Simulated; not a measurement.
**P₂+ (doublet): wB97M-V, B2PLYP over a scan of the distance P1–P2, 6-31G**

How well do these functionals follow the top wave-function level for P₂+ (doublet) over a scan of the distance P1–P2?

The runs use an electronic-structure code, Gaussian basis; 6-31G, all electrons in the functionals, frozen cores in the correlation of double hybrids and RPA.

The runs, in order: wB97M-V, B2PLYP, at 1.598 Å; 1.798 Å; 1.966 Å; 2.181 Å; 2.439 Å; 2.674 Å; 3.197 Å; 3.701 Å; 4.339 Å; 5.231 Å; 6.631 Å (not every functional at every point).

36 further runs of the same task are left out: 8 for a known fault of the program, 23 that didn't finish, 5 set aside as unsound or not needed. Runs told in other sessions of the task aren't counted.

### Step 1. What is computed

The geometry derives from a PBE0/def2-TZVP stationary point (not a proven minimum). One bond is set to the value named and the two fragments are kept rigid.

2 atoms, charge 1, spin multiplicity 2.

Atoms are counted from 1 here; the program's logs count them from 0.

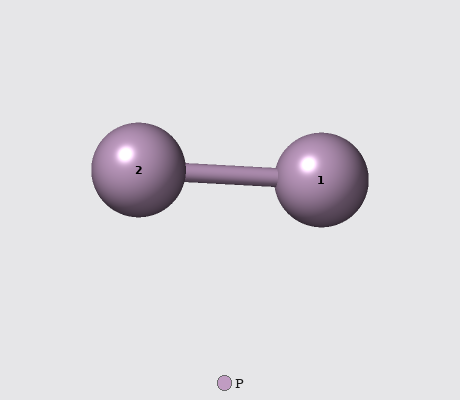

The structure; phosphorus pink; atoms are numbered from 1 in the order of the file.

No dispersion term is added; wB97M-V holds VV10 nonlocal correlation.

The geometry shown and the zero of energy belong to the point 1.966 Å. The yardstick, FCI, and other wave-function levels (R restricted, U unrestricted, valence and pair active spaces) come from earlier runs.

### Step 2. wB97M-V, 1.598 Å

Input file in.yaml:

```yaml
crystal:
  periodic: [false, false, false]
  atoms:
    - {symbol: P, position_ang: [0.000000, 0.000000, 0.000000]}
    - {symbol: P, position_ang: [0.000000, 0.000000, 1.598000]}
basis:
  gaussian: {orbitals: 6-31G}
total_charge: 1
magnetization: {spin_polarized: true, initial_magnetization: 1}
hamiltonian: {xc: {name: wB97M-V}}
output: {orbitals: {seedname: orbitals}}
```

Command:

```sh
> dft run in.yaml --threads 1 --pin off --events-out ev --progress --plain --max-ram 2393MiB
```

What it wrote, shortened:

```text
Functional definition: wB97M-V
  name "wB97M-V"
  cite "Mardirossian & Head-Gordon, J. Chem. Phys. 144, 214110 (2016) doi:10.1063/1.4952647"
  cite "Becke, J. Chem. Phys. 107, 8554 (1997) doi:10.1063/1.475007"
  cite "Vydrov & Van Voorhis, J. Chem. Phys. 133, 244103 (2010) doi:10.1063/1.3521275"
  # Of w^i u^j: cxij and so on, Table III.
[...]
  gx(w, u) = 1 - cx + cx01*u + cx10*w
  gss(w, u) = css00 + css04*u^4 + css10*w + css20*w^2 + css43*w^4*u^3
  gos(w, u) = cos00 + cos10*w + (cos20 + cos21*u)*w^2 + (cos60 + cos61*u)*w^6
[...]
      + integral(e_c_pw_mod_opposite_spin*gos(b97_w_opposite, b97_u_opposite)) + vv10(b, c)
280 factors; integrals over basis functions are off by at most 9.4e-5 eV
108 factors; integrals over basis functions are off by at most 4.1e-6 eV
[...]
mean field -18558.99570634 eV, -682.0305124690 hartree, gradient 1.2e-5 eV, S^2 0.753363; 1 other end points of the search recorded, 0 dependent functions left out
reference -18558.99573595 eV, -682.0305135572 hartree; 15, 14 occupied and 11, 12 virtual orbitals, 280 factors
Total energy: -18558.99573595 eV, -682.0305135572 hartree
```

It took 2.5 s on 1 thread of Arm Neoverse V1, shared host.

From the report: ⟨S²⟩ of the determinant 0.753 (pure doublet: 0.75).

### Step 3. wB97M-V, 1.798 Å

Edit in.yaml of step 2 so:

```diff
@@ -4,3 +4,3 @@
     - {symbol: P, position_ang: [0.000000, 0.000000, 0.000000]}
-    - {symbol: P, position_ang: [0.000000, 0.000000, 1.598000]}
+    - {symbol: P, position_ang: [0.000000, 0.000000, 1.798000]}
 basis:
```

Launched as before.

What it wrote, shortened:

```text
Functional definition: wB97M-V
  name "wB97M-V"
  cite "Mardirossian & Head-Gordon, J. Chem. Phys. 144, 214110 (2016) doi:10.1063/1.4952647"
  cite "Becke, J. Chem. Phys. 107, 8554 (1997) doi:10.1063/1.475007"
  cite "Vydrov & Van Voorhis, J. Chem. Phys. 133, 244103 (2010) doi:10.1063/1.3521275"
  # Of w^i u^j: cxij and so on, Table III.
[...]
  gx(w, u) = 1 - cx + cx01*u + cx10*w
  gss(w, u) = css00 + css04*u^4 + css10*w + css20*w^2 + css43*w^4*u^3
  gos(w, u) = cos00 + cos10*w + (cos20 + cos21*u)*w^2 + (cos60 + cos61*u)*w^6
[...]
      + integral(e_c_pw_mod_opposite_spin*gos(b97_w_opposite, b97_u_opposite)) + vv10(b, c)
280 factors; integrals over basis functions are off by at most 1.3e-4 eV
108 factors; integrals over basis functions are off by at most 4.7e-6 eV
[...]
mean field -18562.08531410 eV, -682.1440534598 hartree, gradient 4.5e-7 eV, S^2 0.754717; 1 other end points of the search recorded, 0 dependent functions left out
reference -18562.08534371 eV, -682.1440545481 hartree; 15, 14 occupied and 11, 12 virtual orbitals, 280 factors
Total energy: -18562.08534371 eV, -682.1440545481 hartree
```

It took 3.4 s on 1 thread of Arm Neoverse V1, shared host.

From the report: ⟨S²⟩ of the determinant 0.755 (pure doublet: 0.75).

### Step 4. wB97M-V, 1.966 Å

Edit in.yaml of step 3 so:

```diff
@@ -4,3 +4,3 @@
     - {symbol: P, position_ang: [0.000000, 0.000000, 0.000000]}
-    - {symbol: P, position_ang: [0.000000, 0.000000, 1.798000]}
+    - {symbol: P, position_ang: [0.000000, 0.000000, 1.965600]}
 basis:
```

Launched as before.

What it wrote, shortened:

```text
Functional definition: wB97M-V
  name "wB97M-V"
  cite "Mardirossian & Head-Gordon, J. Chem. Phys. 144, 214110 (2016) doi:10.1063/1.4952647"
  cite "Becke, J. Chem. Phys. 107, 8554 (1997) doi:10.1063/1.475007"
  cite "Vydrov & Van Voorhis, J. Chem. Phys. 133, 244103 (2010) doi:10.1063/1.3521275"
  # Of w^i u^j: cxij and so on, Table III.
[...]
  gx(w, u) = 1 - cx + cx01*u + cx10*w
  gss(w, u) = css00 + css04*u^4 + css10*w + css20*w^2 + css43*w^4*u^3
  gos(w, u) = cos00 + cos10*w + (cos20 + cos21*u)*w^2 + (cos60 + cos61*u)*w^6
[...]
      + integral(e_c_pw_mod_opposite_spin*gos(b97_w_opposite, b97_u_opposite)) + vv10(b, c)
280 factors; integrals over basis functions are off by at most 1.5e-4 eV
108 factors; integrals over basis functions are off by at most 5.1e-6 eV
[...]
a density is far from that of the atoms, so the factors are made again for it
292 factors; integrals over basis functions are off by at most 1.7e-5 eV
108 factors; integrals over basis functions are off by at most 3.4e-6 eV
mean field -18562.91678024 eV, -682.1746092771 hartree, gradient 6.2e-6 eV, S^2 0.750246; 0 other end points of the search recorded, 0 dependent functions left out
reference -18562.91680991 eV, -682.1746103671 hartree; 15, 14 occupied and 11, 12 virtual orbitals, 292 factors
Total energy: -18562.91680991 eV, -682.1746103671 hartree
```

Wall time 8.5 s (1 thread of Arm Neoverse V1, shared host).

From the report: ⟨S²⟩ of the determinant 0.750 (pure doublet: 0.75).

### Step 5. wB97M-V, 2.181 Å

Edit in.yaml of step 4 so:

```diff
@@ -4,3 +4,3 @@
     - {symbol: P, position_ang: [0.000000, 0.000000, 0.000000]}
-    - {symbol: P, position_ang: [0.000000, 0.000000, 1.965600]}
+    - {symbol: P, position_ang: [0.000000, 0.000000, 2.181000]}
 basis:
```

Same command.

What it wrote, shortened:

```text
Functional definition: wB97M-V
  name "wB97M-V"
  cite "Mardirossian & Head-Gordon, J. Chem. Phys. 144, 214110 (2016) doi:10.1063/1.4952647"
  cite "Becke, J. Chem. Phys. 107, 8554 (1997) doi:10.1063/1.475007"
  cite "Vydrov & Van Voorhis, J. Chem. Phys. 133, 244103 (2010) doi:10.1063/1.3521275"
  # Of w^i u^j: cxij and so on, Table III.
[...]
  gx(w, u) = 1 - cx + cx01*u + cx10*w
  gss(w, u) = css00 + css04*u^4 + css10*w + css20*w^2 + css43*w^4*u^3
  gos(w, u) = cos00 + cos10*w + (cos20 + cos21*u)*w^2 + (cos60 + cos61*u)*w^6
[...]
      + integral(e_c_pw_mod_opposite_spin*gos(b97_w_opposite, b97_u_opposite)) + vv10(b, c)
280 factors; integrals over basis functions are off by at most 2.0e-4 eV
109 factors; integrals over basis functions are off by at most 5.6e-6 eV
[...]
a density is far from that of the atoms, so the factors are made again for it
296 factors; integrals over basis functions are off by at most 2.4e-5 eV
109 factors; integrals over basis functions are off by at most 4.5e-6 eV
[...]
mean field -18562.88982408 eV, -682.1736186564 hartree, gradient 7.2e-6 eV, S^2 0.750192; 0 other end points of the search recorded, 0 dependent functions left out
reference -18562.88985396 eV, -682.1736197543 hartree; 15, 14 occupied and 11, 12 virtual orbitals, 296 factors
Total energy: -18562.88985396 eV, -682.1736197543 hartree
```

Run time: 7.5 s. Hardware: 1 thread of Arm Neoverse V1, shared host.

From the report: ⟨S²⟩ of the determinant 0.750 (pure doublet: 0.75).

From 1.966 Å: +2.6 kJ/mol.

### Step 6. wB97M-V, 2.439 Å

Input file in.yaml:

```yaml
crystal:
  periodic: [false, false, false]
  atoms:
    - {symbol: P, position_ang: [0.000000, 0.000000, 0.000000]}
    - {symbol: P, position_ang: [0.000000, 0.000000, 2.439000]}
basis:
  gaussian: {orbitals: 6-31G}
total_charge: 1
magnetization: {spin_polarized: true, initial_magnetization: 1}
hamiltonian: {xc: {name: wB97M-V}}
output: {forces: true, orbitals: {seedname: orbitals}}
```

Same command.

What it wrote, shortened:

```text
Functional definition: wB97M-V
  name "wB97M-V"
  cite "Mardirossian & Head-Gordon, J. Chem. Phys. 144, 214110 (2016) doi:10.1063/1.4952647"
  cite "Becke, J. Chem. Phys. 107, 8554 (1997) doi:10.1063/1.475007"
  cite "Vydrov & Van Voorhis, J. Chem. Phys. 133, 244103 (2010) doi:10.1063/1.3521275"
  # Of w^i u^j: cxij and so on, Table III.
[...]
  gx(w, u) = 1 - cx + cx01*u + cx10*w
  gss(w, u) = css00 + css04*u^4 + css10*w + css20*w^2 + css43*w^4*u^3
  gos(w, u) = cos00 + cos10*w + (cos20 + cos21*u)*w^2 + (cos60 + cos61*u)*w^6
[...]
      + integral(e_c_pw_mod_opposite_spin*gos(b97_w_opposite, b97_u_opposite)) + vv10(b, c)
280 factors; integrals over basis functions are off by at most 2.2e-4 eV
109 factors; integrals over basis functions are off by at most 4.9e-6 eV
[...]
mean field -18562.21224582 eV, -682.1487181144 hartree, gradient 1.9e-5 eV, S^2 1.376107; 12 other end points of the search recorded, 0 dependent functions left out
[...]
reference -18562.21227589 eV, -682.1487192197 hartree; 15, 14 occupied and 11, 12 virtual orbitals, 280 factors
Total energy: -18562.21227589 eV, -682.1487192197 hartree
Atom 0 at     0.000000     0.000000     0.000000 Å, force     0.000000    -0.000000     2.707701 eV/Å
Atom 1 at     0.000000     0.000000     2.439000 Å, force    -0.000000     0.000000    -2.707701 eV/Å
Dipole moment:     0.000000    -0.000000    -0.097028 e Å
```

Run time: 13 s. Hardware: 1 thread of Arm Neoverse V1, shared host.

From the report: ⟨S²⟩ of the determinant 1.376 (pure doublet: 0.75). The determinant of wB97M-V (⟨S²⟩ 1.38) is far from a pure spin state, so its energy mixes those of several spin states; that is harmless only where they are near-degenerate.

From 1.966 Å: +68.0 kJ/mol.

### Step 7. wB97M-V, 2.674 Å

Input file in.yaml:

```yaml
crystal:
  periodic: [false, false, false]
  atoms:
    - {symbol: P, position_ang: [0.000000, 0.000000, 0.000000]}
    - {symbol: P, position_ang: [0.000000, 0.000000, 2.674000]}
basis:
  gaussian: {orbitals: 6-31G}
total_charge: 1
magnetization: {spin_polarized: true, initial_magnetization: 1}
hamiltonian: {xc: {name: wB97M-V}}
output: {orbitals: {seedname: orbitals}}
```

Launched as before.

What it wrote, shortened:

```text
Functional definition: wB97M-V
  name "wB97M-V"
  cite "Mardirossian & Head-Gordon, J. Chem. Phys. 144, 214110 (2016) doi:10.1063/1.4952647"
  cite "Becke, J. Chem. Phys. 107, 8554 (1997) doi:10.1063/1.475007"
  cite "Vydrov & Van Voorhis, J. Chem. Phys. 133, 244103 (2010) doi:10.1063/1.3521275"
  # Of w^i u^j: cxij and so on, Table III.
[...]
  gx(w, u) = 1 - cx + cx01*u + cx10*w
  gss(w, u) = css00 + css04*u^4 + css10*w + css20*w^2 + css43*w^4*u^3
  gos(w, u) = cos00 + cos10*w + (cos20 + cos21*u)*w^2 + (cos60 + cos61*u)*w^6
[...]
      + integral(e_c_pw_mod_opposite_spin*gos(b97_w_opposite, b97_u_opposite)) + vv10(b, c)
280 factors; integrals over basis functions are off by at most 1.7e-4 eV
109 factors; integrals over basis functions are off by at most 4.6e-6 eV
[...]
mean field -18561.62142902 eV, -682.1270059977 hartree, gradient 1.6e-6 eV, S^2 1.677524; 14 other end points of the search recorded, 0 dependent functions left out
reference -18561.62145949 eV, -682.1270071173 hartree; 15, 14 occupied and 11, 12 virtual orbitals, 280 factors
Total energy: -18561.62145949 eV, -682.1270071173 hartree
```

Run time: 16 s. Hardware: 1 thread of Arm Neoverse V1, shared host.

From the report: ⟨S²⟩ of the determinant 1.678 (pure doublet: 0.75). The determinant of wB97M-V (⟨S²⟩ 1.68) is far from a pure spin state, so its energy mixes those of several spin states; that is harmless only where they are near-degenerate.

From 1.966 Å: +125.0 kJ/mol.

### Step 8. wB97M-V, 3.197 Å

Input file in.yaml:

```yaml
crystal:
  periodic: [false, false, false]
  atoms:
    - {symbol: P, position_ang: [0.000000, 0.000000, 0.000000]}
    - {symbol: P, position_ang: [0.000000, 0.000000, 3.197000]}
basis:
  gaussian: {orbitals: 6-31G}
total_charge: 1
magnetization: {spin_polarized: true, initial_magnetization: 1}
hamiltonian: {xc: {name: wB97M-V}}
output: {forces: true, orbitals: {seedname: orbitals}}
```

Launched as before.

What it wrote, shortened:

```text
Functional definition: wB97M-V
  name "wB97M-V"
  cite "Mardirossian & Head-Gordon, J. Chem. Phys. 144, 214110 (2016) doi:10.1063/1.4952647"
  cite "Becke, J. Chem. Phys. 107, 8554 (1997) doi:10.1063/1.475007"
  cite "Vydrov & Van Voorhis, J. Chem. Phys. 133, 244103 (2010) doi:10.1063/1.3521275"
  # Of w^i u^j: cxij and so on, Table III.
[...]
  gx(w, u) = 1 - cx + cx01*u + cx10*w
  gss(w, u) = css00 + css04*u^4 + css10*w + css20*w^2 + css43*w^4*u^3
  gos(w, u) = cos00 + cos10*w + (cos20 + cos21*u)*w^2 + (cos60 + cos61*u)*w^6
[...]
      + integral(e_c_pw_mod_opposite_spin*gos(b97_w_opposite, b97_u_opposite)) + vv10(b, c)
280 factors; integrals over basis functions are off by at most 1.9e-4 eV
109 factors; integrals over basis functions are off by at most 4.5e-6 eV
[...]
mean field -18560.86827929 eV, -682.0993282554 hartree, gradient 2.6e-8 eV, S^2 2.664305; 13 other end points of the search recorded, 0 dependent functions left out
[...]
reference -18560.86831053 eV, -682.0993294035 hartree; 15, 14 occupied and 11, 12 virtual orbitals, 280 factors
Total energy: -18560.86831053 eV, -682.0993294035 hartree
Atom 0 at     0.000000     0.000000     0.000000 Å, force     0.000000     0.000000     0.857366 eV/Å
Atom 1 at     0.000000     0.000000     3.197000 Å, force    -0.000000    -0.000000    -0.857366 eV/Å
Dipole moment:     0.000000    -0.011089    -0.328595 e Å
```

It took 37 s on 1 thread of Arm Neoverse V1, shared host.

From the report: ⟨S²⟩ of the determinant 2.664 (pure doublet: 0.75). The determinant of wB97M-V (⟨S²⟩ 2.66) is far from a pure spin state, so its energy mixes those of several spin states; that is harmless only where they are near-degenerate.

From 1.966 Å: +197.7 kJ/mol.

### Step 9. wB97M-V, 3.701 Å

Edit in.yaml of step 8 so:

```diff
@@ -4,3 +4,3 @@
     - {symbol: P, position_ang: [0.000000, 0.000000, 0.000000]}
-    - {symbol: P, position_ang: [0.000000, 0.000000, 3.197000]}
+    - {symbol: P, position_ang: [0.000000, 0.000000, 3.701000]}
 basis:
```

Launched as before.

What it wrote, shortened:

```text
Functional definition: wB97M-V
  name "wB97M-V"
  cite "Mardirossian & Head-Gordon, J. Chem. Phys. 144, 214110 (2016) doi:10.1063/1.4952647"
  cite "Becke, J. Chem. Phys. 107, 8554 (1997) doi:10.1063/1.475007"
  cite "Vydrov & Van Voorhis, J. Chem. Phys. 133, 244103 (2010) doi:10.1063/1.3521275"
  # Of w^i u^j: cxij and so on, Table III.
[...]
  gx(w, u) = 1 - cx + cx01*u + cx10*w
  gss(w, u) = css00 + css04*u^4 + css10*w + css20*w^2 + css43*w^4*u^3
  gos(w, u) = cos00 + cos10*w + (cos20 + cos21*u)*w^2 + (cos60 + cos61*u)*w^6
[...]
      + integral(e_c_pw_mod_opposite_spin*gos(b97_w_opposite, b97_u_opposite)) + vv10(b, c)
280 factors; integrals over basis functions are off by at most 2.4e-4 eV
109 factors; integrals over basis functions are off by at most 4.9e-6 eV
[...]
mean field -18560.49587791 eV, -682.0856427571 hartree, gradient 7.6e-9 eV, S^2 2.743153; 9 other end points of the search recorded, 0 dependent functions left out
[...]
reference -18560.49591057 eV, -682.0856439576 hartree; 15, 14 occupied and 11, 12 virtual orbitals, 280 factors
Total energy: -18560.49591057 eV, -682.0856439576 hartree
Atom 0 at     0.000000     0.000000     0.000000 Å, force     0.000000    -0.000000     0.640658 eV/Å
Atom 1 at     0.000000     0.000000     3.701000 Å, force    -0.000000     0.000000    -0.640658 eV/Å
Dipole moment:    -0.000000     0.000000    -0.527584 e Å
```

Run time: 37 s. Hardware: 1 thread of Arm Neoverse V1, shared host.

From the report: ⟨S²⟩ of the determinant 2.743 (pure doublet: 0.75). The determinant of wB97M-V (⟨S²⟩ 2.74) is far from a pure spin state, so its energy mixes those of several spin states; that is harmless only where they are near-degenerate.

From 1.966 Å: +233.6 kJ/mol.

### Step 10. wB97M-V, 4.339 Å

Input file in.yaml:

```yaml
crystal:
  periodic: [false, false, false]
  atoms:
    - {symbol: P, position_ang: [0.000000, 0.000000, 0.000000]}
    - {symbol: P, position_ang: [0.000000, 0.000000, 4.339000]}
basis:
  gaussian: {orbitals: 6-31G}
total_charge: 1
magnetization: {spin_polarized: true, initial_magnetization: 1}
hamiltonian: {xc: {name: wB97M-V}}
output: {orbitals: {seedname: orbitals}}
```

Same command.

What it wrote, shortened:

```text
Functional definition: wB97M-V
  name "wB97M-V"
  cite "Mardirossian & Head-Gordon, J. Chem. Phys. 144, 214110 (2016) doi:10.1063/1.4952647"
  cite "Becke, J. Chem. Phys. 107, 8554 (1997) doi:10.1063/1.475007"
  cite "Vydrov & Van Voorhis, J. Chem. Phys. 133, 244103 (2010) doi:10.1063/1.3521275"
  # Of w^i u^j: cxij and so on, Table III.
[...]
  gx(w, u) = 1 - cx + cx01*u + cx10*w
  gss(w, u) = css00 + css04*u^4 + css10*w + css20*w^2 + css43*w^4*u^3
  gos(w, u) = cos00 + cos10*w + (cos20 + cos21*u)*w^2 + (cos60 + cos61*u)*w^6
[...]
      + integral(e_c_pw_mod_opposite_spin*gos(b97_w_opposite, b97_u_opposite)) + vv10(b, c)
280 factors; integrals over basis functions are off by at most 2.4e-4 eV
109 factors; integrals over basis functions are off by at most 5.2e-6 eV
[...]
mean field -18560.17332333 eV, -682.0737890950 hartree, gradient 4.4e-6 eV, S^2 2.750124; 7 other end points of the search recorded, 0 dependent functions left out
reference -18560.17335790 eV, -682.0737903655 hartree; 15, 14 occupied and 11, 12 virtual orbitals, 280 factors
Total energy: -18560.17335790 eV, -682.0737903655 hartree
```

Wall time 18 s (1 thread of Arm Neoverse V1, shared host).

From the report: ⟨S²⟩ of the determinant 2.750 (pure doublet: 0.75). The determinant of wB97M-V (⟨S²⟩ 2.75) is far from a pure spin state, so its energy mixes those of several spin states; that is harmless only where they are near-degenerate.

From 1.966 Å: +264.7 kJ/mol.

### Step 11. wB97M-V, 5.231 Å

Input file in.yaml:

```yaml
crystal:
  periodic: [false, false, false]
  atoms:
    - {symbol: P, position_ang: [0.000000, 0.000000, 0.000000]}
    - {symbol: P, position_ang: [0.000000, 0.000000, 5.231000]}
basis:
  gaussian: {orbitals: 6-31G}
total_charge: 1
magnetization: {spin_polarized: true, initial_magnetization: 1}
hamiltonian: {xc: {name: wB97M-V}}
output: {forces: true, orbitals: {seedname: orbitals}}
```

The command is unchanged.

What it wrote, shortened:

```text
Functional definition: wB97M-V
  name "wB97M-V"
  cite "Mardirossian & Head-Gordon, J. Chem. Phys. 144, 214110 (2016) doi:10.1063/1.4952647"
  cite "Becke, J. Chem. Phys. 107, 8554 (1997) doi:10.1063/1.475007"
  cite "Vydrov & Van Voorhis, J. Chem. Phys. 133, 244103 (2010) doi:10.1063/1.3521275"
  # Of w^i u^j: cxij and so on, Table III.
[...]
  gx(w, u) = 1 - cx + cx01*u + cx10*w
  gss(w, u) = css00 + css04*u^4 + css10*w + css20*w^2 + css43*w^4*u^3
  gos(w, u) = cos00 + cos10*w + (cos20 + cos21*u)*w^2 + (cos60 + cos61*u)*w^6
[...]
      + integral(e_c_pw_mod_opposite_spin*gos(b97_w_opposite, b97_u_opposite)) + vv10(b, c)
280 factors; integrals over basis functions are off by at most 3.9e-4 eV
109 factors; integrals over basis functions are off by at most 5.7e-6 eV
[...]
mean field -18559.96368766 eV, -682.0660851265 hartree, gradient 6.1e-9 eV, S^2 2.750583; 7 other end points of the search recorded, 0 dependent functions left out
[...]
reference -18559.96372392 eV, -682.0660864587 hartree; 15, 14 occupied and 11, 12 virtual orbitals, 280 factors
Total energy: -18559.96372392 eV, -682.0660864587 hartree
Atom 0 at     0.000000     0.000000     0.000000 Å, force     0.000000     0.000000     0.131957 eV/Å
Atom 1 at     0.000000     0.000000     5.231000 Å, force    -0.000000    -0.000000    -0.131957 eV/Å
Dipole moment:     0.000000     0.000000    -1.208277 e Å
```

Run time: 25 s. Hardware: 1 thread of Arm Neoverse V1, shared host.

From the report: ⟨S²⟩ of the determinant 2.751 (pure doublet: 0.75). The determinant of wB97M-V (⟨S²⟩ 2.75) is far from a pure spin state, so its energy mixes those of several spin states; that is harmless only where they are near-degenerate.

From 1.966 Å: +284.9 kJ/mol.

### Step 12. B2PLYP, 1.598 Å

Input file in.yaml:

```yaml
crystal:
  periodic: [false, false, false]
  atoms:
    - {symbol: P, position_ang: [0.000000, 0.000000, 0.000000]}
    - {symbol: P, position_ang: [0.000000, 0.000000, 1.598000]}
basis:
  gaussian: {orbitals: 6-31G}
total_charge: 1
magnetization: {spin_polarized: true, initial_magnetization: 1}
hamiltonian: {xc: {name: B2PLYP}}
correlation: {electrons: outside_noble_gas}
```

Launched as before.

What it wrote, shortened:

```text
Functional definition: B2PLYP
  name "B2PLYP"
  cite "Grimme, J. Chem. Phys. 124, 034108 (2006) doi:10.1063/1.2148954"
  cite "Becke, Phys. Rev. A 38, 3098 (1988) doi:10.1103/PhysRevA.38.3098"
  cite "Lee, Yang & Parr, Phys. Rev. B 37, 785 (1988) doi:10.1103/PhysRevB.37.785"
[...]
280 factors; integrals over basis functions are off by at most 9.4e-5 eV
[...]
mean field -18551.03142301 eV, -681.7378304547 hartree, gradient 2.3e-6 eV, S^2 0.757639; 2 other end points of the search recorded, 0 dependent functions left out
10 core orbitals not correlated: weight in the atoms' cores, before any rotation towards them, 1.000 or more for the frozen orbitals, at most 0.000 for the correlated occupied ones
reference -18551.03153426 eV, -681.7378345434 hartree; 5, 4 occupied and 11, 12 virtual orbitals, 280 factors
second order -4.53439422 eV of doubles, -0.00000000 eV of singles
Total energy: -18552.25582070 eV, -681.7828262402 hartree
```

It took 0.81 s on 1 thread of Arm Neoverse V1, shared host.

From the report: ⟨S²⟩ of the determinant 0.758 (pure doublet: 0.75).

(Part 1 of 2 ends here.)
